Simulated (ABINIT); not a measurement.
# CsBH4 (F-43m): G0W0 with ABINIT, start to end

Wanted: ground state, empty states, screening and self-energy for CsBH4 (F-43m).

Program: ABINIT 10.8.3. Level of theory: PBEsol and many-body steps on it, plane waves. Results are calculated unless marked as measured.

## (1) The structure

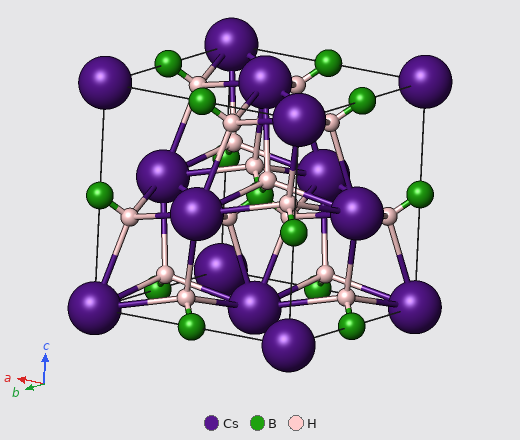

The cell as given, from a free direction (caesium purple, boron green, hydrogen pink). This picture shows the conventional cell, with its axes. Bonds to atoms that aren't drawn are left out. Some periodic images of atoms are drawn too.

As a file:

```cif
data_structure
_symmetry_space_group_name_H-M 'F-43m'
_symmetry_Int_Tables_number 216
_cell_length_a 7.3320
_cell_length_b 7.3320
_cell_length_c 7.3320
_cell_angle_alpha 90.000
_cell_angle_beta 90.000
_cell_angle_gamma 90.000
_cell_volume 394.15
loop_
_atom_site_label
_atom_site_type_symbol
_atom_site_symmetry_multiplicity
_atom_site_Wyckoff_symbol
_atom_site_fract_x
_atom_site_fract_y
_atom_site_fract_z
_atom_site_occupancy
Cs1 Cs 4 a 0.00000 0.00000 0.00000 1
B1 B 4 b 0.50000 0.00000 0.00000 1
H1 H 16 e 0.09662 0.40338 0.09662 1
```

The cell and positions are those that the Materials Project relaxed with its own functionals (PBE, PBE+U or r2SCAN), kept fixed.

## (2) Ground state

This step: ABINIT 10.8.3; DFT, PBEsol with spin-orbit coupling, plane waves, norm-conserving pseudopotentials.

The ground-state density comes first.

File run.abi:

```
acell 3*1.0 Angstrom
rprim 
  0.000000000000 3.665985860000 3.665985860000
  3.665985860000 0.000000000000 3.665985860000
  3.665985860000 3.665985860000 0.000000000000
ntypat 3
znucl 55 5 1
natom 6
typat 1 2 3 3 3 3
xred 
  0.000000000000 0.000000000000 0.000000000000
  0.500000000000 0.500000000000 0.500000000000
  0.596621622500 0.596621622500 0.596621622500
  0.210135132500 0.596621622500 0.596621622500
  0.596621622500 0.596621622500 0.210135132500
  0.596621622500 0.210135132500 0.596621622500
pp_dirpath "pseudos"
pseudos "Cs.upf, B.upf, H.upf"
ecut 34
nspinor 2
ngkpt 4 4 4
nshiftk 1
shiftk 0 0 0
kptopt 1
chksymbreak 0
nband 30
occopt 1
tolvrs 1e-10
nstep 60
prtwf 0
optforces 0
optstress 0
indata_prefix "in"
outdata_prefix "out"
tmpdata_prefix "tmp"
```

On the command line:

```console
OMP_NUM_THREADS=1 mpirun -n 4 abinit run.abi > log
```

Numbers of over 12 decimals in the logs are rounded to 6 here.

The log of the run:

```text
.Version 10.8.3 of ABINIT. v10.8.2 released Aug 2026.

 Symmetries : space group F-4 3 m (#216); Bravais cF (face-center cubic)
================================================================================
 Values of the parameters that define the memory need of the present run
     intxc =       0    ionmov =       0      iscf =       7    lmnmax =      24
     lnmax =      24     mgfft =      54  mpssoang =       7    mqgrid =    3001
     natom =       6  nloc_mem =       1    nspden =       1   nspinor =       2
    nsppol =       1      nsym =      24    n1xccc =    2501    ntypat =       3
    occopt =       1   xclevel =       2
-    mband =          30        mffmem =           1         mkmem =           2
       mpw =        6346          nfft =      157464          nkpt =           8
================================================================================
  Rough estimation (10% accuracy) of disk space for files :
================================================================================

--------------------------------------------------------------------------------
------------- Echo of variables that govern the present computation ------------
--------------------------------------------------------------------------------
 -outvars: echo values of preprocessed input variables --------
            acell      1.8897261259E+00  1.8897261259E+00  1.8897261259E+00 Bohr

      chksymbreak           0
             ecut      3.40000000E+01 Hartree
-          fftalg         312

              ixc     -116133
              kpt      0.00000000E+00  0.00000000E+00  0.00000000E+00
                       2.50000000E-01  0.00000000E+00  0.00000000E+00
                       5.00000000E-01  0.00000000E+00  0.00000000E+00
                       2.50000000E-01  2.50000000E-01  0.00000000E+00
                       5.00000000E-01  2.50000000E-01  0.00000000E+00
                      -2.50000000E-01  2.50000000E-01  0.00000000E+00
                       5.00000000E-01  5.00000000E-01  0.00000000E+00
                      -2.50000000E-01  5.00000000E-01  2.50000000E-01
         kptrlatt        4    0    0      0    4    0      0    0    4
          kptrlen      3.91890415E+01
P           mkmem           2
            natom           6
            nband          30
            ngfft          54      54      54
             nkpt           8
          nspinor           2
            nstep          60
             nsym          24
           ntypat           3
              occ      1.000000  1.000000  1.000000  1.000000  1.000000  1.000000
                       1.000000  1.000000  1.000000  1.000000  1.000000  1.000000
                       1.000000  1.000000  1.000000  1.000000  0.000000  0.000000
                       0.000000  0.000000  0.000000  0.000000  0.000000  0.000000
                       0.000000  0.000000  0.000000  0.000000  0.000000  0.000000
        optforces           0
        optstress           0
            prtwf           0
            rprim      0.0000000000E+00  3.6659858600E+00  3.6659858600E+00
                       3.6659858600E+00  0.0000000000E+00  3.6659858600E+00
                       3.6659858600E+00  3.6659858600E+00  0.0000000000E+00
          spgroup         216

           tolvrs      1.00000000E-10

             xred      0.0000000000E+00  0.0000000000E+00  0.0000000000E+00
                       5.0000000000E-01  5.0000000000E-01  5.0000000000E-01
[...]
znucl       55.00000    5.00000    1.00000

================================================================================

 chkinp: Checking input parameters for consistency.

================================================================================
== DATASET  1 ==================================================================
-   mpi_nproc: 4, omp_nthreads: 1 (-1 if OMP is not activated)

--- !DatasetInfo
iteration_state: {dtset: 1, }
dimensions: {natom: 6, nkpt: 8, mband: 30, nsppol: 1, nspinor: 2, nspden: 1, mpw: 6346, }
cutoff_energies: {ecut:  34.0, pawecutdg:  -1.0, }
electrons: {nelect:   1.60000000E+01, charge:   0.00000000E+00, occopt:   1.00000000E+00, tsmear:   1.00000000E-02, }

 Real(R)+Recip(G) space primitive vectors, cartesian coordinates (Bohr,Bohr^-1):
 R(1)=  0.0000000  6.9277093  6.9277093  G(1)= -0.0721739  0.0721739  0.0721739
 R(2)=  6.9277093  0.0000000  6.9277093  G(2)=  0.0721739 -0.0721739  0.0721739
 R(3)=  6.9277093  6.9277093  0.0000000  G(3)=  0.0721739  0.0721739 -0.0721739
 Unit cell volume ucvol=  6.6496526E+02 bohr^3
 Angles (23,13,12)=  6.00000000E+01  6.00000000E+01  6.00000000E+01 degrees

 getcut: wavevector=  0.0000  0.0000  0.0000  ngfft=  54  54  54
         ecut(hartree)=     34.000   => boxcut(ratio)=   2.10055

--- Pseudopotential description ------------------------------------------------
- Cs Generated using ONCVPSP code by D. R. Hamann
- 55.00000   9.00000  180509                  znucl, zion, pspdat
12 -116133 3 -1 2384                          pspcod,pspxc,lmax,lloc,mmax
     nproj     2     4     4     2
     spin-orbit psp
        nprojso     4     4     4
  pspatm : epsatm=   22.12317220
         --- l  ekb(1:nproj) -->
[...]
1    6.294918    0.798812    0.024117    0.000128
             2    3.781903    0.916274    0.004041    0.000060
[...]
nproj     2     2     0     0
     spin-orbit psp
        nprojso     3     0     0
  pspatm : epsatm=    3.20236321
         --- l  ekb(1:nproj) -->
[...]
spin-orbit 1    0.003221    0.000632   -0.000043
 pspatm: atomic psp has been read  and splines computed

- H Generated using ONCVPSP code by D. R. Hamann
-  1.00000   1.00000  180509                  znucl, zion, pspdat
12 -116133 1 -1 1180                          pspcod,pspxc,lmax,lloc,mmax
     nproj     2     2     0     0
     spin-orbit psp
        nprojso     2     0     0
  pspatm : epsatm=    0.35588979
         --- l  ekb(1:nproj) -->
[...]
spin-orbit 1    0.000425   -0.000168
 pspatm: atomic psp has been read  and splines computed

   4.27985513E+02                                ecore*ucvol(ha*bohr**3)
--------------------------------------------------------------------------------

_setup2: Arith. and geom. avg. npw (full set) are    6291.078    6291.044

================================================================================

--- !BeginCycle
iteration_state: {dtset: 1, }
solver: {iscf: 7, nstep: 60, nline: 4, wfoptalg: 0, }
tolerances: {tolvrs: 1.00E-10, }

     iter   Etot(hartree)      deltaE(h)  residm     vres2
 ETOT  1  -28.558508468523    -2.856E+01 2.711E-02 1.871E+03
 ETOT  2  -28.700891619317    -1.424E-01 4.228E-02 5.218E+01
 ETOT  3  -28.706401074282    -5.509E-03 1.708E-03 1.824E+01
 ETOT  4  -28.707513938350    -1.113E-03 2.406E-03 1.546E-01
 ETOT  5  -28.707529003417    -1.507E-05 4.043E-04 2.369E-02
 ETOT  6  -28.707530655572    -1.652E-06 7.373E-04 2.697E-03
 ETOT  7  -28.707530797011    -1.414E-07 1.097E-04 9.904E-04
 ETOT  8  -28.707530855788    -5.878E-08 2.346E-04 4.930E-05
 ETOT  9  -28.707530858696    -2.908E-09 9.922E-05 5.872E-07
 ETOT 10  -28.707530858880    -1.837E-10 2.080E-04 4.818E-07
 ETOT 11  -28.707530858961    -8.130E-11 8.622E-05 9.330E-09
 ETOT 12  -28.707530858965    -3.709E-12 1.676E-04 1.390E-09
 ETOT 13  -28.707530858965    -3.908E-13 6.643E-05 4.022E-10
 ETOT 14  -28.707530858964     9.308E-13 1.222E-04 5.230E-12

 At SCF step   14       vres2   =  5.23E-12 < tolvrs=  1.00E-10 =>converged.

--- !ResultsGS
iteration_state: {dtset: 1, }
comment   : Summary of ground state results
lattice_vectors:
- [  0.0000000,   6.9277093,   6.9277093, ]
- [  6.9277093,   0.0000000,   6.9277093, ]
- [  6.9277093,   6.9277093,   0.0000000, ]
lattice_lengths: [   9.79726,    9.79726,    9.79726, ]
lattice_angles: [ 60.000,  60.000,  60.000, ] # degrees, (23, 13, 12)
lattice_volume:   6.6496526E+02
convergence: {deltae:  9.308E-13, res2:  5.230E-12, residm:  1.222E-04, diffor:  0.000E+00, }
etotal    :  -2.87075309E+01
entropy   :   0.00000000E+00
fermie    :  -6.39393575E-02
cartesian_stress_tensor: null
pressure_GPa: null
xred      :
- [  0.0000E+00,   0.0000E+00,   0.0000E+00, Cs]
- [  5.0000E-01,   5.0000E-01,   5.0000E-01,  B]
- [  5.9662E-01,   5.9662E-01,   5.9662E-01,  H]
- [  2.1014E-01,   5.9662E-01,   5.9662E-01,  H]
- [  5.9662E-01,   5.9662E-01,   2.1014E-01,  H]
- [  5.9662E-01,   2.1014E-01,   5.9662E-01,  H]
cartesian_forces: null
force_length_stats: {min: null, max: null, mean: null, }

 Integrated electronic density in atomic spheres:
 ------------------------------------------------
 Atom  Sphere_radius  Integrated_density
[...]
================================================================================

 ----iterations are completed or convergence reached----

 Mean square residual over all n,k,spin=   14.757E-07; max=  12.220E-05
 reduced coordinates (array xred) for    6 atoms
[...]
0.500000000000      0.500000000000      0.500000000000
       0.596621622500      0.596621622500      0.596621622500
       0.210135132500      0.596621622500      0.596621622500
       0.596621622500      0.596621622500      0.210135132500
       0.596621622500      0.210135132500      0.596621622500
 rms dE/dt=  0.0000E+00; max dE/dt=  0.0000E+00; dE/dt below (all hartree)
    1       0.000000000000      0.000000000000      0.000000000000
    2       0.000000000000      0.000000000000      0.000000000000
    3       0.000000000000      0.000000000000      0.000000000000
    4       0.000000000000      0.000000000000      0.000000000000
    5       0.000000000000      0.000000000000      0.000000000000
    6       0.000000000000      0.000000000000      0.000000000000

 cartesian coordinates (angstrom) at end:
    1      0.000000     0.000000     0.000000
    2      3.665986     3.665986     3.665986
    3      4.374413     4.374413     4.374413
    4      4.374413     2.957559     2.957559
    5      2.957559     2.957559     4.374413
    6      2.957559     4.374413     2.957559
 length scales=  1.889726125908  1.889726125908  1.889726125908 bohr
              =  1.000000000000  1.000000000000  1.000000000000 angstroms
 prteigrs : about to open file out_EIG
 Fermi (or HOMO) energy (hartree) =  -0.06394   Average Vxc (hartree)=  -0.26724
 Eigenvalues (hartree) for nkpt=   8  k points:
 kpt#   1, nband= 30, wtk=  0.01563, kpt=  0.0000  0.0000  0.0000 (reduced coord)
  -0.74712   -0.74712   -0.30262   -0.30262   -0.26532   -0.26532   -0.24235   -0.24235
  -0.24235   -0.24235   -0.06739   -0.06739   -0.06619   -0.06619   -0.06619   -0.06619
   0.15284    0.15284    0.18723    0.18723    0.18723    0.18723    0.18815    0.18815
   0.23148    0.23148    0.23148    0.23148    0.29096    0.29096
 prteigrs : prtvol=0 or 1, do not print more k-points.

--- !EnergyTerms
iteration_state     : {dtset: 1, }
comment             : Components of total free energy in Hartree
kinetic             :  9.47073289580997E+00
hartree             :  4.98419488749397E+00
xc                  : -9.46620356283895E+00
Ewald energy        : -1.87394809583916E+01
psp_core            :  6.43620864871272E-01
local_psp           : -1.85767033552926E+01
non_local_psp       :  2.97630836938373E+00
total_energy        : -2.87075308589642E+01
total_energy_eV     : -7.81171710371692E+02
band_energy         : -4.05675384674510E+00

== END DATASET(S) ==============================================================
================================================================================

 -outvars: echo values of variables after computation  --------
           etotal     -2.8707530859E+01
            nband          30
             nkpt           8
          spgroup         216
 [... the other variables as echoed above ...]

 Calculation completed.
```

Wall time 62 s (4 MPI ranks of Arm Neoverse V2, shared host); peak memory 0.51 GiB.

Numbers from this step:

| Property | Result |
| --- | --- |
| total energy | -781.1717 eV |
| gap | 5.510 eV |
| k of the valence top | -0.25, 0.5, 0.25 |
| k of the conduction bottom | 0.5, 0.5, 0 |
| least direct gap | 5.518 eV |

The gap is indirect, with the least direct gap 0.008 eV higher.

(Continued in part 2 of 3.)

[Paths, hosts, dates, memory and timing lines, banners, echoed tables and standing remarks are left out of the program output.]

[Logs are printed without paths, hosts, clocks, repeated set-up lines and the standing remarks that a program may print on its own settings, such as how far it seeks lower states.]

[Runs of the session that timed out or met a known fault of the program may be left out.]

[Hosts, paths, dates, database ids (printed as entryN), source tags and the programs' standing remarks are cut or masked in the printed files.]

[G0W0 gaps are taken among the corrected bands and points alone; a level outside them can change the order at an edge.]

[Where the unnamed code stands beside ABINIT at settings called matched, ABINIT's density can come from a denser mesh and the files from another edition; pairs whose starting gaps differed by over 0.03 eV were left out, so agreement reads better than it is.]
